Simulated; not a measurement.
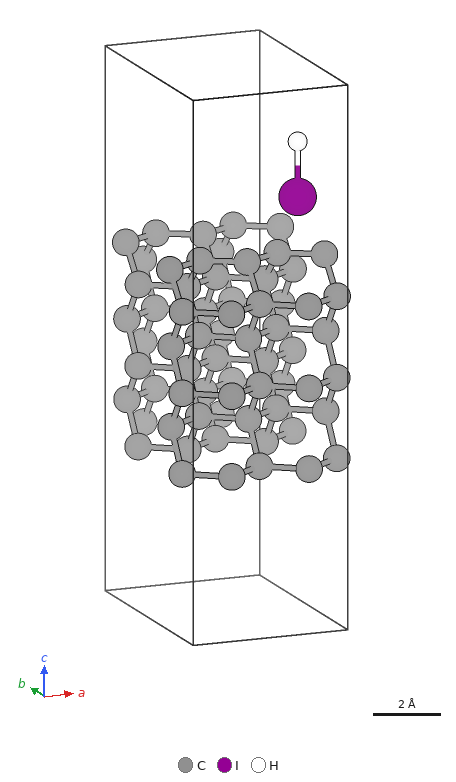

The starting structure (ball-and-stick view of the cell of the calculation, with the vacuum cut short, seen slightly off an axis). An atom can appear more than once, as a periodic image. Near neighbours in the periodic cell (some may lie outside the picture): C has 3 C at 1.43 to 1.54 Å; C has 4 C at 1.48 to 1.59 Å; I has 1 H at 1.73 Å; H has 1 I at 1.73 Å.

C48HI: geometry relaxation (part 1 of 5)

- system: C48HI (slab, 50 atoms in the cell)
- method: DFT PBE+D3(BJ), scalar-relativistic, plane waves, PAW, no spin polarisation

The structure derives from an entry of the Crystallography Open Database. The input holds or restrains some coordinates. Forces given for the steps count only the free coordinates. It belongs to a series of runs on one base structure; here: 1 HI a cell, upright, over a hollow C-C-C site.

### The input
```yaml
crystal:
  lattice:
    - [5.0301999808, 0.0, 0.0]
    - [0.0, 7.1137770343, 0.0]
    - [0.0, 0.0, 26.013349976]
  atoms:
    - { symbol: C, position: [0.25, 0.5, 0.3075344009] }
    - { symbol: C, position: [0.25, 0.0, 0.3075344009] }
    - { symbol: C, position: [0.75, 0.5, 0.3075344009] }
    - { symbol: C, position: [0.75, 0.0, 0.3075344009] }
    - { symbol: C, position: [0.5, 0.625, 0.3075344009] }
    - { symbol: C, position: [0.5, 0.125, 0.3075344009] }
    - { symbol: C, position: [0.0, 0.625, 0.3075344009] }
    - { symbol: C, position: [0.0, 0.125, 0.3075344009] }
    - { symbol: C, position: [0.5, 0.75, 0.3558768865] }
    - { symbol: C, position: [0.5, 0.25, 0.3558768865] }
    - { symbol: C, position: [0.0, 0.75, 0.3558768865] }
    - { symbol: C, position: [0.0, 0.25, 0.3558768865] }
    - { symbol: C, position: [0.75, 0.875, 0.3558768865] }
    - { symbol: C, position: [0.75, 0.375, 0.3558768865] }
    - { symbol: C, position: [0.25, 0.875, 0.3558768865] }
    - { symbol: C, position: [0.25, 0.375, 0.3558768865] }
    - { symbol: C, position: [0.75, 0.0, 0.404219372] }
    - { symbol: C, position: [0.75, 0.5, 0.404219372] }
    - { symbol: C, position: [0.25, 0.0, 0.404219372] }
    - { symbol: C, position: [0.25, 0.5, 0.404219372] }
    - { symbol: C, position: [0.0, 0.125, 0.404219372] }
    - { symbol: C, position: [0.0, 0.625, 0.404219372] }
    - { symbol: C, position: [0.5, 0.125, 0.404219372] }
    - { symbol: C, position: [0.5, 0.625, 0.404219372] }
    - { symbol: C, position: [0.0, 0.2505611699, 0.4523085335] }
    - { symbol: C, position: [0.0, 0.7505611699, 0.4523085335] }
    - { symbol: C, position: [0.5, 0.2505611699, 0.4523085335] }
    - { symbol: C, position: [0.5, 0.7505611699, 0.4523085335] }
    - { symbol: C, position: [0.25, 0.3744388301, 0.4523085335] }
    - { symbol: C, position: [0.25, 0.8744388301, 0.4523085335] }
    - { symbol: C, position: [0.75, 0.3744388301, 0.4523085335] }
    - { symbol: C, position: [0.75, 0.8744388301, 0.4523085335] }
    - { symbol: C, position: [0.25, 0.504618079, 0.5021588391] }
    - { symbol: C, position: [0.25, 0.004618079, 0.5021588391] }
    - { symbol: C, position: [0.75, 0.504618079, 0.5021588391] }
    - { symbol: C, position: [0.75, 0.004618079, 0.5021588391] }
    - { symbol: C, position: [0.5, 0.620381921, 0.5021588391] }
    - { symbol: C, position: [0.5, 0.120381921, 0.5021588391] }
    - { symbol: C, position: [0.0, 0.620381921, 0.5021588391] }
    - { symbol: C, position: [0.0, 0.120381921, 0.5021588391] }
    - { symbol: C, position: [0.5, 0.7646741117, 0.5431007396] }
    - { symbol: C, position: [0.5, 0.2646741117, 0.5431007396] }
    - { symbol: C, position: [0.0, 0.7646741117, 0.5431007396] }
    - { symbol: C, position: [0.0, 0.2646741117, 0.5431007396] }
    - { symbol: C, position: [0.75, 0.8603258883, 0.5431007396] }
    - { symbol: C, position: [0.75, 0.3603258883, 0.5431007396] }
    - { symbol: C, position: [0.25, 0.8603258883, 0.5431007396] }
    - { symbol: C, position: [0.25, 0.3603258883, 0.5431007396] }
    - { symbol: I, position: [0.75, 0.1298913706, 0.6253661919] }
    - { symbol: H, position: [0.75, 0.1298913706, 0.6917013621] }
basis:
  ecutwfc: 420
kpoints:
  mp_grid: { grid: [3, 2, 1] }
hamiltonian:
  xc: pbe
  dispersion: d3bj
scf:
  occupations: { method: gaussian, width: 0.05 }
output:
  forces: true
  eigenvalues: true
  write_density: true
  write_potential: true
  elf: true
  volumetric_format: npy
relax:
  adjacent_minimum: "off"
  f_tol: 0.04
  max_steps: 100
  constraints:
    - { sites: [0, 1, 2, 3, 4, 5, 6, 7, 8, 9, 10, 11, 12, 13, 14, 15, 16, 17, 18, 19, 20, 21, 22, 23] }
efield:
  axis: 3
  dipole_correction: true
  ramp_width: 0.04
```

Hardware: 4 threads of Intel Xeon (Granite Rapids), 32 GiB of memory available, shared host.

Launch command:
```bash
dft run input.yaml --threads 4 --pin off --max-ram 10240MiB --backend cpu --events-out ev --progress --plain --runs-dir out
```

### Output
```
Engine: dft, x86_64-unknown-linux-gnu
Pseudopotentials: kind: paw
Pseudopotential: C, paw, valence charge 4, recommended cutoff 420 eV (normal), C.paw
Pseudopotential: I, paw, valence charge 17, recommended cutoff 420 eV (normal), I.paw
Pseudopotential: H, paw, valence charge 1, recommended cutoff 420 eV (normal), H.paw
Functional definition: PBE
  parameter kappa = 0.804
  parameter beta = 0.06672455060314922
  exchange = pbe_x(kappa = kappa, mu = beta*pi^2/3)
  correlation = pbe_c(beta = beta)
Crystal: 50 atoms, lattice volume = 930.854 Å³
Basis set: ecut = 420 eV, 18261 PW (Γ), exchange–correlation on 72×96×360 points (8 copies of the dense FFT grid, shifted against one another)
Bands: 155, of which v1, the nominal top of the filled ones, is band 105 counted from 1 (104 counted from 0)
Symmetry: 2 space group operations
Space group: Pm (ITA 6), of the structure as read, at distance tolerance 9.8e-5 Å
k-points: 4 of 6
Non-local potential: C, projectors of the file, l = 0: 2, l = 1: 2, l = 2: 1
Non-local potential: I, projectors of the file, l = 0: 2, l = 1: 2, l = 2: 2, l = 3: 2
Non-local potential: H, projectors of the file, l = 0: 2, l = 1: 1
PAW form: soft (Blöchl's): semilocal exchange-correlation on the pseudo side does not see the compensation charge
PAW one-centre angular grid: C, 110 points (default); XC on 64 Gauss nodes
PAW one-centre angular grid: I, 590 points (default); XC on 64 Gauss nodes
PAW one-centre angular grid: H, 110 points (default); XC on 64 Gauss nodes
Initial density: superposition of atomic densities (neutral atoms: chi_scale 0, normalization atom), corrected by the library's trained network
Initial wavefunctions: pseudopotential atomic-orbital guess
Functional: x = pbe(κ = 0.804, μ = 0.2195149727645171), c = pbe(β = 0.06672455060314922)
SCF iter   1: F=—  HF=-19547.721520 eV  |F-HF|=—  |Δ(HF+E_count)|=         —  Δρ=1.13e-2  dr2=5.41e0  ethr=1.77e-3  p=0.179 e·Å  D=3.48e-2 V/Å  ΔV_dip=-0.91 eV  dr2_dipole=4.61e-1  V_vac-E_F(+/−)=4.33/5.24 eV  ⟨swp⟩=13.0  Hψ=4658  notcnv=0  defer=99
efield: sawtooth ramp at fractional position 0.9796 (placed from the atoms, in the widest stretch of the axis that holds none; the zero of the levels goes with the place), width 0.0400; the density the first Hamiltonian is built on has a dipole p = 0.179 e·Å; the dipole correction subtracts the counter field D = 3.48e-2 V/Å, which shifts the + side's vacuum level by -0.91 eV against the − side's; the planar-averaged density in the ramp window peaks in size at 8.8e-6 e/Å³
preconditioner: auto → LDOS  [metal: Δε(μ)=0.024 eV  Ē_g=14.819 eV  σ=0.050 eV  W_gap=0.26  n_scr=150 (ndim 8)  ℏωp=17.2 eV  f_vac=0.598  D(μ)=11.76/eV (n_scr^D=48)  β→1.0]
SCF iter   2: F=—  HF=-19547.207836 eV  |F-HF|=—  |Δ(HF+E_count)|=   5.14e-1  Δρ=6.66e-3  dr2=1.12e0  ethr=1.77e-3  p=0.205 e·Å  D=3.99e-2 V/Å  ΔV_dip=-1.04 eV  dr2_dipole=3.02e-1  V_vac-E_F(+/−)=4.68/5.72 eV  ⟨swp⟩=2.2  Hψ=958  notcnv=0  defer=170
SCF iter   3: F=—  HF=-19547.103215 eV  |F-HF|=—  |Δ(HF+E_count)|=   1.05e-1  Δρ=3.32e-3  dr2=2.76e-1  ethr=5.32e-4  p=0.251 e·Å  D=4.88e-2 V/Å  ΔV_dip=-1.27 eV  dr2_dipole=4.43e-4  V_vac-E_F(+/−)=4.48/5.75 eV  ⟨swp⟩=2.0  Hψ=852  notcnv=0  defer=170
SCF iter   4: F=—  HF=-19547.069025 eV  |F-HF|=—  |Δ(HF+E_count)|=   3.42e-2  Δρ=1.88e-3  dr2=9.60e-2  ethr=1.32e-4  p=0.263 e·Å  D=5.12e-2 V/Å  ΔV_dip=-1.33 eV  dr2_dipole=7.80e-3  V_vac-E_F(+/−)=4.51/5.85 eV  ⟨swp⟩=2.0  Hψ=817  notcnv=0  defer=170
SCF iter   5: F=—  HF=-19547.057867 eV  |F-HF|=—  |Δ(HF+E_count)|=   1.12e-2  Δρ=9.41e-4  dr2=2.71e-2  ethr=4.57e-5  p=0.277 e·Å  D=5.39e-2 V/Å  ΔV_dip=-1.40 eV  dr2_dipole=7.37e-3  V_vac-E_F(+/−)=4.52/5.92 eV  ⟨swp⟩=2.0  Hψ=801  notcnv=0  defer=170
SCF iter   6: F=—  HF=-19547.055769 eV  |F-HF|=—  |Δ(HF+E_count)|=   2.10e-3  Δρ=3.03e-4  dr2=2.11e-3  ethr=1.29e-5  p=0.288 e·Å  D=5.60e-2 V/Å  ΔV_dip=-1.46 eV  dr2_dipole=3.85e-4  V_vac-E_F(+/−)=4.51/5.97 eV  ⟨swp⟩=2.5  Hψ=897  notcnv=0  defer=170
SCF iter   7: F=—  HF=-19547.055787 eV  |F-HF|=—  |Δ(HF+E_count)|=   1.78e-5  Δρ=8.99e-5  dr2=1.41e-4  ethr=1.00e-6  p=0.290 e·Å  D=5.63e-2 V/Å  ΔV_dip=-1.47 eV  dr2_dipole=1.40e-5  V_vac-E_F(+/−)=4.51/5.98 eV  ⟨swp⟩=2.0  Hψ=786  notcnv=0  defer=170
SCF iter   8: F=-19547.055816 eV  HF=-19547.055824 eV  |F-HF|=8.04e-6  |Δ(HF+E_count)|=   3.73e-5  Δρ=4.53e-5  dr2=3.43e-5  ethr=1.90e-8  p=0.290 e·Å  D=5.63e-2 V/Å  ΔV_dip=-1.47 eV  dr2_dipole=1.05e-6  V_vac-E_F(+/−)=4.51/5.98 eV  ⟨swp⟩=32.0  Hψ=8754  notcnv=0
SCF 1 converged in 8 iterations: F = -19547.055816 eV  dr2 = 3.43e-5
  greatest PAW one-centre occupation: 0.999 electrons in one spin orbital (limit 2), on the I atom at site 48 (counted from 0), in its partial waves of l = 2
relax step   1: F+E_penalty+E_count = -19547.05581626 eV  Δ(F+E_penalty+E_count) = +0.000e0 eV  max|allowed force component| = 3.325e0 eV/Å  Δτ_max = 0.0000 Å  (8 SCF iters, dr2 threshold 4.00e-5 eV, accepted)
Initial density: handed on by an earlier stage of this run
Initial wavefunctions: those handed on with the density
iter 1 solved again at ethr=1.41e-4 eV; its pass at ethr=3.10e-3 eV (dr2=2.96e-1 eV) is discarded
SCF iter   1: F=—  HF=-19547.595407 eV  |F-HF|=—  |Δ(HF+E_count)|=         —  Δρ=4.74e-3  dr2=4.42e-1  ethr=1.41e-4  p=0.290 e·Å  D=5.63e-2 V/Å  ΔV_dip=-1.47 eV  dr2_dipole=1.47e-1  V_vac-E_F(+/−)=4.52/5.98 eV  ⟨swp⟩=2.0  Hψ=2441  notcnv=0  defer=155
efield: sawtooth ramp at fractional position 0.9796 (handed on by an earlier solve), width 0.0400; the density the first Hamiltonian is built on has a dipole p = 0.290 e·Å; the dipole correction subtracts the counter field D = 5.63e-2 V/Å, which shifts the + side's vacuum level by -1.47 eV against the − side's; the planar-averaged density in the ramp window peaks in size at 2.3e-6 e/Å³
eigensolver tolerance schedule calibrated: the retry pair's looser diagonalisation under-reported the residual by θ = 0.33 (0.25/decade); ethr = c·dr2/N_el runs at the constant in force after the calibration composes with the one it found (an armed cap, an earlier calibration), c = 1.6e-2
preconditioner: auto → LDOS  [insulator: Δε(μ)=0.122 eV  Ē_g=15.009 eV  σ=0.050 eV  W_gap=0.76  n_scr=150 (ndim 8)  ℏωp=17.2 eV  f_vac=0.595  D(μ)=14.34/eV (n_scr^D=72)  ε∞_Penn≈2.3  β→1.0]
SCF iter   2: F=—  HF=-19547.593291 eV  |F-HF|=—  |Δ(HF+E_count)|=   2.12e-3  Δρ=3.48e-3  dr2=4.29e-1  ethr=3.47e-5  p=0.271 e·Å  D=5.28e-2 V/Å  ΔV_dip=-1.37 eV  dr2_dipole=1.44e-1  V_vac-E_F(+/−)=4.60/5.97 eV  ⟨swp⟩=3.0  Hψ=1204  notcnv=0  defer=155
SCF iter   3: F=—  HF=-19547.563685 eV  |F-HF|=—  |Δ(HF+E_count)|=   2.96e-2  Δρ=6.52e-4  dr2=8.08e-3  ethr=3.36e-5  p=0.291 e·Å  D=5.66e-2 V/Å  ΔV_dip=-1.47 eV  dr2_dipole=4.78e-4  V_vac-E_F(+/−)=4.50/5.98 eV  ⟨swp⟩=2.0  Hψ=1163  notcnv=0  defer=159
SCF iter   4: F=—  HF=-19547.563897 eV  |F-HF|=—  |Δ(HF+E_count)|=   2.12e-4  Δρ=4.13e-4  dr2=3.29e-3  ethr=6.34e-7  p=0.290 e·Å  D=5.64e-2 V/Å  ΔV_dip=-1.47 eV  dr2_dipole=2.98e-4  V_vac-E_F(+/−)=4.51/5.98 eV  ⟨swp⟩=3.0  Hψ=1180  notcnv=0  defer=159
SCF iter   5: F=—  HF=-19547.563633 eV  |F-HF|=—  |Δ(HF+E_count)|=   2.64e-4  Δρ=1.38e-4  dr2=2.71e-4  ethr=2.58e-7  p=0.291 e·Å  D=5.65e-2 V/Å  ΔV_dip=-1.47 eV  dr2_dipole=8.24e-7  V_vac-E_F(+/−)=4.51/5.98 eV  ⟨swp⟩=2.0  Hψ=869  notcnv=0  defer=159
SCF iter   6: F=-19547.563601 eV  HF=-19547.563632 eV  |F-HF|=3.13e-5  |Δ(HF+E_count)|=   6.70e-7  Δρ=6.09e-5  dr2=6.24e-5  ethr=7.84e-9  p=0.291 e·Å  D=5.66e-2 V/Å  ΔV_dip=-1.47 eV  dr2_dipole=3.18e-8  V_vac-E_F(+/−)=4.50/5.98 eV  ⟨swp⟩=27.2  Hψ=8012  notcnv=0
SCF 2 converged in 6 iterations: F = -19547.563601 eV  dr2 = 6.24e-5
relax step   2: F+E_penalty+E_count = -19547.56360098 eV  Δ(F+E_penalty+E_count) = -5.078e-1 eV  max|allowed force component| = 1.173e0 eV/Å  Δτ_max = 0.1944 Å  (6 SCF iters, dr2 threshold 1.00e-4 eV, accepted)
[... from here on the SCF iterations and repeated set-up lines of each step are left out, up to the last step ...]
SCF 3 converged in 5 iterations: F = -19547.849676 eV  dr2 = 4.02e-5
relax step   3: F+E_penalty+E_count = -19547.84967624 eV  Δ(F+E_penalty+E_count) = -2.861e-1 eV  max|allowed force component| = 6.633e-1 eV/Å  Δτ_max = 0.1949 Å  (5 SCF iters, dr2 threshold 8.61e-5 eV, accepted)
SCF 4 converged in 5 iterations: F = -19548.035909 eV  dr2 = 2.86e-5
relax step   4: F+E_penalty+E_count = -19548.03590930 eV  Δ(F+E_penalty+E_count) = -1.862e-1 eV  max|allowed force component| = 3.683e-1 eV/Å  Δτ_max = 0.1950 Å  (5 SCF iters, dr2 threshold 5.48e-5 eV, accepted)
SCF 5 converged in 6 iterations: F = -19548.142120 eV  dr2 = 7.05e-6
relax step   5: F+E_penalty+E_count = -19548.14212002 eV  Δ(F+E_penalty+E_count) = -1.062e-1 eV  max|allowed force component| = 4.852e-1 eV/Å  Δτ_max = 0.1981 Å  (6 SCF iters, dr2 threshold 4.18e-5 eV, accepted)
SCF 6 converged in 6 iterations: F = -19548.190379 eV  dr2 = 5.42e-6
relax step   6: F+E_penalty+E_count = -19548.19037945 eV  Δ(F+E_penalty+E_count) = -4.826e-2 eV  max|allowed force component| = 3.035e-1 eV/Å  Δτ_max = 0.2000 Å  (6 SCF iters, dr2 threshold 7.26e-5 eV, accepted)
SCF 7 converged in 5 iterations: F = -19548.203910 eV  dr2 = 2.92e-5
relax step   7: F+E_penalty+E_count = -19548.20390974 eV  Δ(F+E_penalty+E_count) = -1.353e-2 eV  max|allowed force component| = 8.966e-2 eV/Å  Δτ_max = 0.2000 Å  (5 SCF iters, dr2 threshold 3.60e-5 eV, accepted)
SCF 8 converged in 9 iterations: F = -19548.205119 eV  dr2 = 8.03e-8
relax step   8: F+E_penalty+E_count = -19548.20511936 eV  Δ(F+E_penalty+E_count) = -1.210e-3 eV  max|allowed force component| = 1.682e-1 eV/Å  Δτ_max = 0.0975 Å  (9 SCF iters, accepted)
SCF 9 converged in 6 iterations: F = -19548.207139 eV  dr2 = 1.43e-7
relax step   9: F+E_penalty+E_count = -19548.20713855 eV  Δ(F+E_penalty+E_count) = -2.019e-3 eV  max|allowed force component| = 5.167e-2 eV/Å  Δτ_max = 0.0351 Å  (6 SCF iters, dr2 threshold 2.47e-6 eV, accepted)
SCF 10 converged in 4 iterations: F = -19548.207200 eV  dr2 = 5.47e-8
relax step  10: F+E_penalty+E_count = -19548.20719989 eV  Δ(F+E_penalty+E_count) = -6.134e-5 eV  max|allowed force component| = 4.769e-2 eV/Å  Δτ_max = 0.0015 Å  (4 SCF iters, accepted)
SCF 11 converged in 6 iterations: F = -19548.207746 eV  dr2 = 3.36e-8
relax step  11: F+E_penalty+E_count = -19548.20774582 eV  Δ(F+E_penalty+E_count) = -5.459e-4 eV  max|allowed force component| = 2.319e-2 eV/Å  Δτ_max = 0.0221 Å  (6 SCF iters, accepted)
SCF 12 converged in 8 iterations: F = -19548.210257 eV  dr2 = 4.95e-8
relax step  12: F+E_penalty+E_count = -19548.21025672 eV  Δ(F+E_penalty+E_count) = -2.511e-3 eV  max|allowed force component| = 5.600e-2 eV/Å  Δτ_max = 0.1953 Å  (8 SCF iters, accepted)
SCF 13 converged in 8 iterations: F = -19548.211030 eV  dr2 = 5.14e-8
relax step  13: F+E_penalty+E_count = -19548.21102980 eV  Δ(F+E_penalty+E_count) = -7.731e-4 eV  max|allowed force component| = 1.006e-1 eV/Å  Δτ_max = 0.1940 Å  (8 SCF iters, accepted)
SCF 14 converged in 5 iterations: F = -19548.211747 eV  dr2 = 6.25e-6
relax step  14: F+E_penalty+E_count = -19548.21174667 eV  Δ(F+E_penalty+E_count) = -7.169e-4 eV  max|allowed force component| = 6.071e-2 eV/Å  Δτ_max = 0.0520 Å  (5 SCF iters, dr2 threshold 1.01e-5 eV, accepted)
SCF iter   1: F=—  HF=-19548.211509 eV  |F-HF|=—  |Δ(HF+E_count)|=         —  Δρ=6.55e-4  dr2=2.11e-3  ethr=6.01e-6  p=0.226 e·Å  D=4.39e-2 V/Å  ΔV_dip=-1.14 eV  dr2_dipole=1.76e-5  V_vac-E_F(+/−)=4.83/5.98 eV  ⟨swp⟩=3.8  Hψ=1540  notcnv=0  defer=145
efield: sawtooth ramp at fractional position 0.9796 (handed on by an earlier solve), width 0.0400; the density the first Hamiltonian is built on has a dipole p = 0.226 e·Å; the dipole correction subtracts the counter field D = 4.39e-2 V/Å, which shifts the + side's vacuum level by -1.14 eV against the − side's; the planar-averaged density in the ramp window peaks in size at 2.0e-6 e/Å³
preconditioner: auto → LDOS  [insulator: Δε(μ)=0.110 eV  Ē_g=15.015 eV  σ=0.050 eV  W_gap=0.66  n_scr=150 (ndim 8)  ℏωp=17.2 eV  f_vac=0.585  D(μ)=12.26/eV (n_scr^D=52)  ε∞_Penn≈2.3  β→1.0]
SCF iter   2: F=—  HF=-19548.211659 eV  |F-HF|=—  |Δ(HF+E_count)|=   1.49e-4  Δρ=3.11e-4  dr2=1.68e-3  ethr=1.01e-6  p=0.233 e·Å  D=4.53e-2 V/Å  ΔV_dip=-1.18 eV  dr2_dipole=1.34e-4  V_vac-E_F(+/−)=4.80/5.98 eV  ⟨swp⟩=3.0  Hψ=1369  notcnv=0  defer=149
SCF iter   3: F=—  HF=-19548.211311 eV  |F-HF|=—  |Δ(HF+E_count)|=   3.48e-4  Δρ=1.47e-4  dr2=4.44e-4  ethr=7.98e-7  p=0.222 e·Å  D=4.32e-2 V/Å  ΔV_dip=-1.12 eV  dr2_dipole=3.19e-5  V_vac-E_F(+/−)=4.85/5.98 eV  ⟨swp⟩=3.8  Hψ=1054  notcnv=0  defer=149
SCF iter   4: F=—  HF=-19548.211218 eV  |F-HF|=—  |Δ(HF+E_count)|=   9.24e-5  Δρ=3.85e-5  dr2=2.53e-5  ethr=2.12e-7  p=0.225 e·Å  D=4.37e-2 V/Å  ΔV_dip=-1.14 eV  dr2_dipole=2.13e-6  V_vac-E_F(+/−)=4.84/5.98 eV  ⟨swp⟩=3.0  Hψ=930  notcnv=0  defer=149
SCF iter   5: F=—  HF=-19548.211820 eV  |F-HF|=—  |Δ(HF+E_count)|=   6.02e-4  Δρ=1.03e-5  dr2=2.30e-6  ethr=1.21e-8  p=0.225 e·Å  D=4.38e-2 V/Å  ΔV_dip=-1.14 eV  dr2_dipole=1.78e-9  V_vac-E_F(+/−)=4.84/5.98 eV  ⟨swp⟩=3.0  Hψ=946  notcnv=0  defer=149
SCF iter   6: F=-19548.211820 eV  HF=-19548.211820 eV  |F-HF|=4.64e-8  |Δ(HF+E_count)|=   2.01e-7  Δρ=2.39e-6  dr2=9.15e-8  ethr=4.76e-11  p=0.226 e·Å  D=4.38e-2 V/Å  ΔV_dip=-1.14 eV  dr2_dipole=9.75e-10  V_vac-E_F(+/−)=4.84/5.98 eV  ⟨swp⟩=21.2  Hψ=6771  notcnv=0
SCF 15 converged in 6 iterations: F = -19548.211820 eV  dr2 = 9.15e-8
relax step  15: F+E_penalty+E_count = -19548.21181962 eV  Δ(F+E_penalty+E_count) = -7.295e-5 eV  max|allowed force component| = 1.137e-2 eV/Å  Δτ_max = 0.0353 Å  (6 SCF iters, accepted)
```

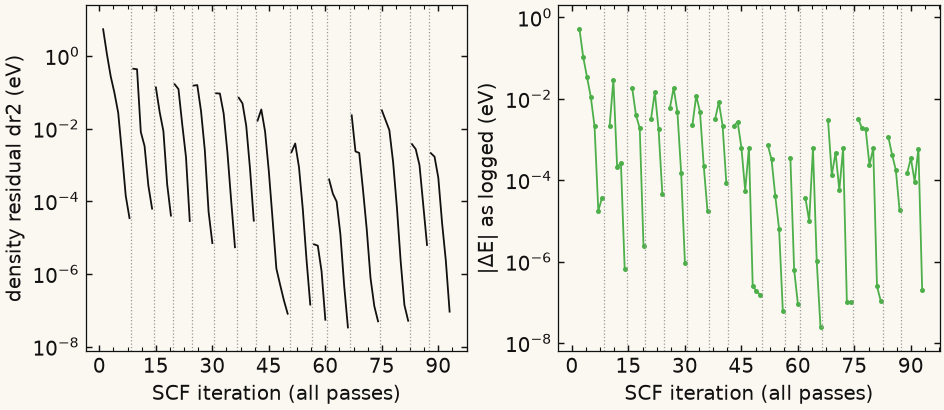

Convergence of the self-consistent field: density residual dr2 and size of the energy change against the SCF iteration. The dotted lines part the SCF passes of the relaxation: geometry steps, rejected trials and re-solves on a re-selected basis. The 15 passes take 4 to 9 iterations each, 93 in all.

Run time: the PBE+D3(BJ) relaxation behind this (50 atoms in its input) took 2.9 min of wall time on 4 threads of Intel Xeon 6975P-C (Granite Rapids). The machine was shared with other jobs. The program was a development build.
